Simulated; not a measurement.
# GaN: p-type power factor against doping

GaN (space group Fm3̄m, No. 225), with a = 4.182 Å, at 300 K. The bands were computed in the unnamed code with LDA on 22 × 22 × 22 k-points. The curves assume rigid bands and one relaxation time τ for all carriers.

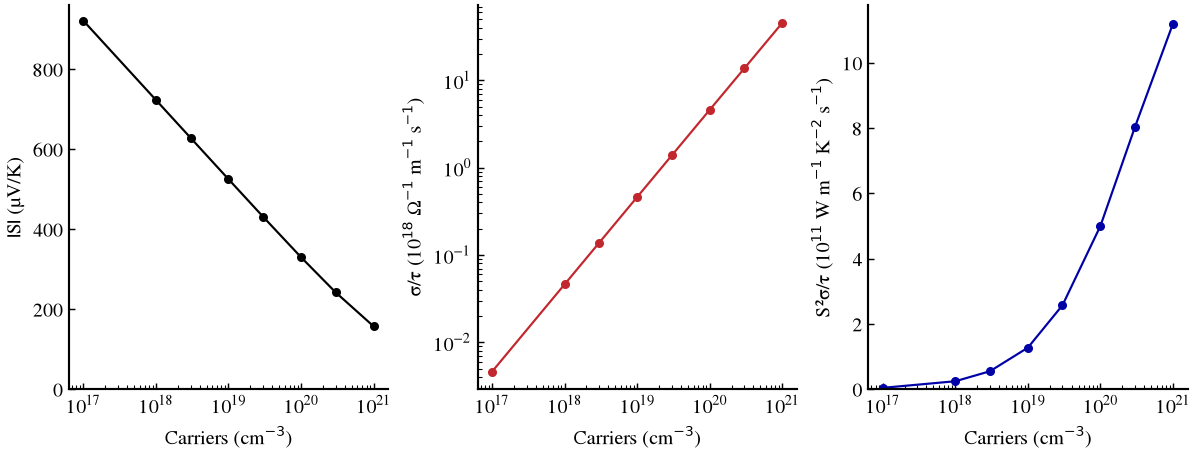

More holes conduct better but lower |S|; S²σ weighs the two. Here S²σ/τ still rises at 10²¹ cm⁻³, the heaviest doping shown, where |S| is 157 µV/K. To turn this into a power factor one needs τ, which these bands don't give: with τ = 10 fs it would be 110 µW cm⁻¹ K⁻². Dopants may not dissolve in such amounts. GaN normally takes another structure (P6₃mc).

Measured cost of this study's runs, whether or not they are used above (unnamed code, LDA, GaN, 2 atoms, cutoff 420 eV), all on 4 threads of Arm Neoverse V1, shared host:

| run | k-mesh | dense mesh | runs | wall time |
| --- | --- | --- | --- | --- |
| SCF | 8×8×8 | – | 1 | 0.33 s |
| SCF | 10×10×10 | – | 1 | 0.48 s |
| SCF, dense-mesh levels and bands, from a saved state | 10×10×10 | 22×22×22 | 1 | 1.4 s |
| SCF and states at listed k-points, from a saved state | 10×10×10 | – | 3 | 0.53 to 0.75 s each |
